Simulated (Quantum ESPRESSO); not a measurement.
# Band structure of BN

BN in the hexagonal space group P6₃mc; a = 2.536 Å and c = 4.199 Å. The plot shows bands computed with PBE in Quantum ESPRESSO (a plane-wave cutoff of 980 eV). Dots are the computed points. Zero is the top of the valence band.

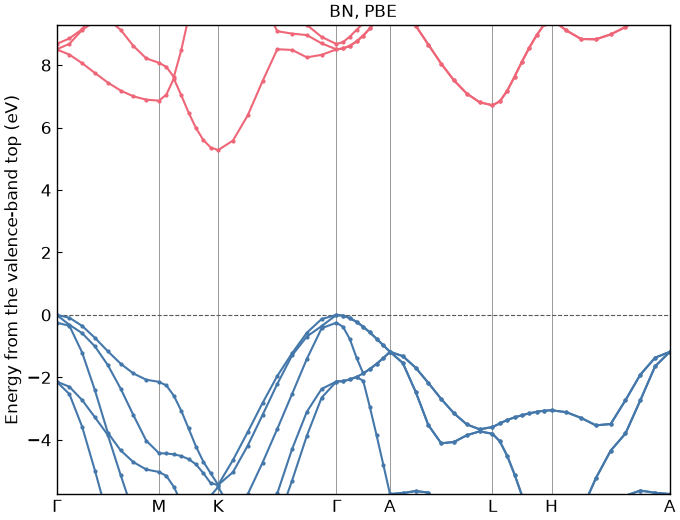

**Where on the path does the valence band peak?** At Γ.

**Where is the bottom of the conduction band?** At K.

**Is the gap on this path direct, and how large is it?** Indirect, 5.28 eV; the smallest vertical gap is 8.41 eV.

Gaps from PBE tend to fall short of measured ones, often by a third or more.

Wall times in the study that this comes from, which may hold more runs than are used here (Quantum ESPRESSO's pw.x, PBE, BN, 4 atoms, cutoff 72 Ry), all on 4 MPI ranks of Arm Neoverse V1, shared host:

| run | k-mesh | wall time |
| --- | --- | --- |
| SCF | 9×9×6 | 6.6 s |
| bands at fixed density | – | 2.8 s |

Each time is that of one step. Some steps read the files of earlier runs, which need not all be listed here.

[This study's Quantum ESPRESSO runs used version 7.5.]
